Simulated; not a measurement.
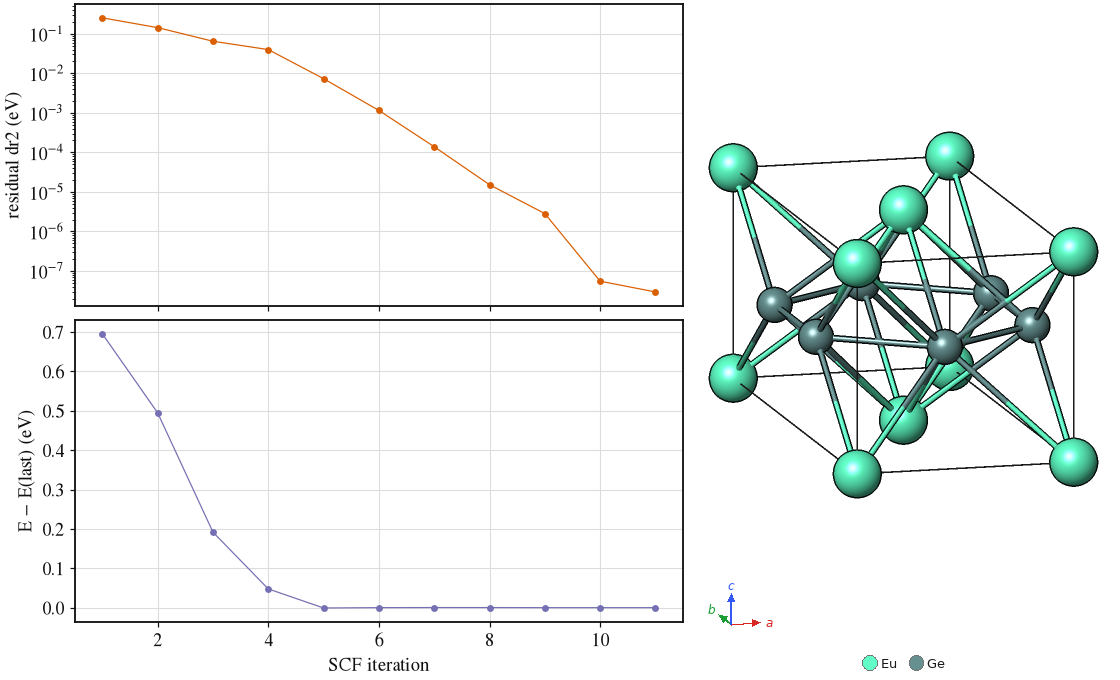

Beside the plot: the structure in its conventional cell.

Convergence history. SCF iterations of a calculation: density residual dr2, Harris–Foulkes energy less its last value. EuGe₂ (P-1, 3 atoms in the cell; strain e5 = +0.03, atoms carried along); DFT PBE, scalar-relativistic, plane waves, PAW; cutoff 420 eV, 10×10×8 k-mesh, Gaussian smearing of 0.05 eV, collinear spins. dr2 is the charge part; the magnetisation has a residual of its own.

It was still iterating, at step 11, when the time limit ended it. The residual is still falling at the last step (down to 2.9 × 10⁻⁸). The residual starts near 0.3 and ends near 3 × 10⁻⁸ eV.

Time and hardware: the PBE single point behind this was stopped at its time limit after 1.7 min of wall time on 2 threads of Arm Neoverse V1. Shared host; development build.
